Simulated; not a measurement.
# 1T-SnBr₂ monolayer: filled and empty states in two spectra

1T-SnBr₂ monolayer, with a = 4.330 Å in the plane. Calculated with the PBEsol functional (a plane-wave cutoff of 420 eV and 6 × 6 × 1 k-points). Each shell's density of states is weighted with its atomic cross section and its angular factor (unpolarised light, analyser at 90°) and broadened (Gaussian of 0.35 eV, Lorentzian of 0.1 eV growing by 0.08 eV per eV of depth). Atoms further below the surface count less. The inverse spectrum is the broadened density of empty states without matrix elements.

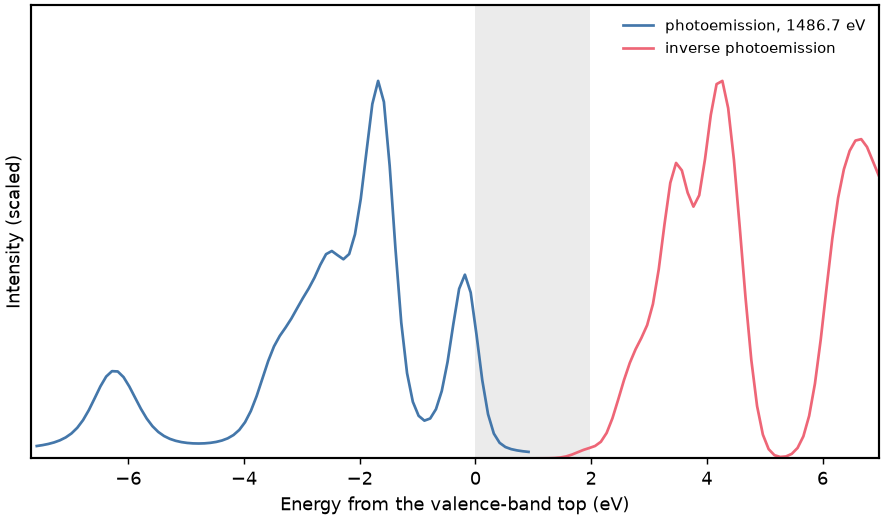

The levels leave a gap of 2.0 eV (shaded). Read at a tenth of each curve's maximum in the plot, the two spectra stand 2.1 eV apart: broadening carries the photoemission edge 0.2 eV into the gap and the inverse spectrum sets in 0.4 eV above the lowest empty state, since few states lie there. By the density of states the highest filled states are mainly Br 4p (72 %) with Sn 5s (27 %); the lowest empty ones are mostly Sn 5p (74 %) with Br 4p (16 %).

PBEsol as a rule gives too small a gap. The run has no spin–orbit coupling, which matters for Br and Sn.

Measured cost: 4.5 s on 4 threads of Arm Neoverse V2, shared host (SCF, states at listed k-points, fields at the nuclei and DOS, PBEsol, SnBr2, 3 atoms, k-mesh 6×6×1, cutoff 420 eV).
